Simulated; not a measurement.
# How the valence spectrum of MoTe₂ changes with photon energy

MoTe₂ in the hexagonal space group P6₃/mmc; a = 3.518 Å and c = 13.974 Å. A PBEsol calculation by the program (a plane-wave cutoff of 420 eV and 12 × 12 × 2 k-points); the density of states was taken on 12 × 12 × 4 k-points. Each shell's density of states is weighted with its atomic cross section and its angular factor (linearly polarised light, analyser at 0°) and broadened (Gaussian of 0.1 eV, Lorentzian of 0.1 eV growing by 0.03 eV per eV of depth).

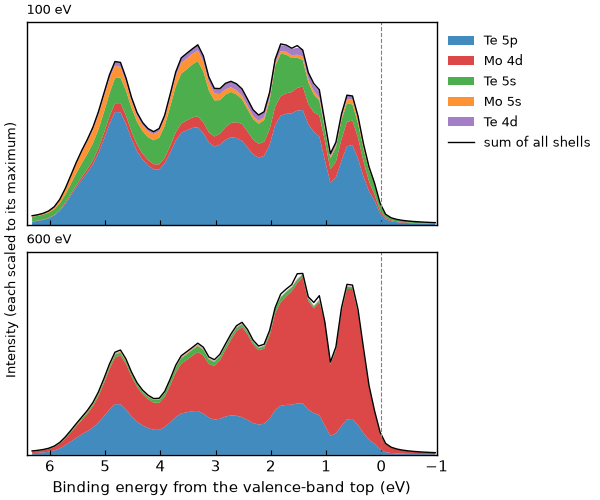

At 100 eV the plotted intensity is mostly Te 5p (61 %) with Te 5s (21 %). At 600 eV the plotted intensity is mainly Mo 4d (63 %) with Te 5p (33 %). The share of Mo 4d grows the most on going to the higher photon energy. Between 100 and 600 eV the cross section per electron falls by a factor of 7.1 for Te 5p and of 2.4 for Mo 4d. Another strong line lies outside the plot: Te 5s at 10.8 eV.

The levels are Kohn–Sham ones, so measured peaks can lie elsewhere, and satellites and background are missing. The run has no spin–orbit coupling, which matters for Te.

Run time: 11 s on 4 threads of Arm Neoverse V1, shared host (SCF and DOS, PBEsol, Te2Mo, 6 atoms, k-mesh 12×12×2, cutoff 420 eV, dense mesh 12×12×4).
